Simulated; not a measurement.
# How much light does one layer of MgH₂O₂ absorb?

A sheet of MgH₂O₂, a = 3.186 Å in the plane. Its cell was built from a single layer of NiH₂O₂, with all Ni replaced by Mg. The run used r²SCAN, from independent transitions between the bands, on a mesh of 15 × 15 × 1 k-points, with Gaussian lines of 0.17 eV full width. The curve is for a free sheet in a vacuum, with light falling on it at a right angle.

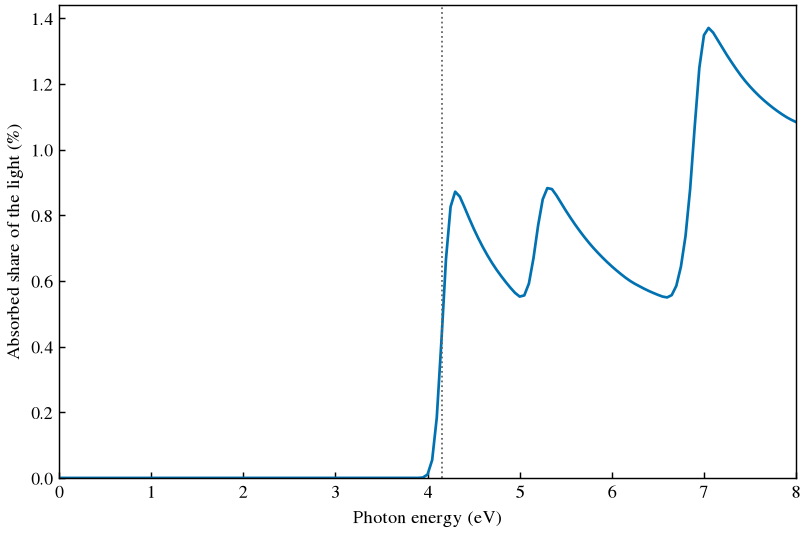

The dotted line marks the smallest vertical gap on the mesh, 4.16 eV. In the range drawn absorption is strongest at 7.0 eV, where the sheet takes up 1.4 % of the light. The first maximum lies at 4.3 eV with 0.9 %. At 5 eV it absorbs 0.6 %.

Small bumps, above all near the onset, can be left over from the k-mesh. The attraction between electron and hole, which binds excitons especially strongly in sheets, is left out. Local fields are left out too. r²SCAN as a rule gives too small a gap, which the missing attraction, strong in sheets, offsets in part. Whether the sheet is stable in this form isn't tested.

Values given without a source come from calculations.

The run (SCF and optical response, r2SCAN, MgH2O2, 5 atoms, k-mesh 10×10×1, cutoff 500 eV, dense mesh 15×15×1) took 35 s on 4 threads of Intel Xeon Platinum 8375C at 2.90GHz (Ice Lake), shared host.
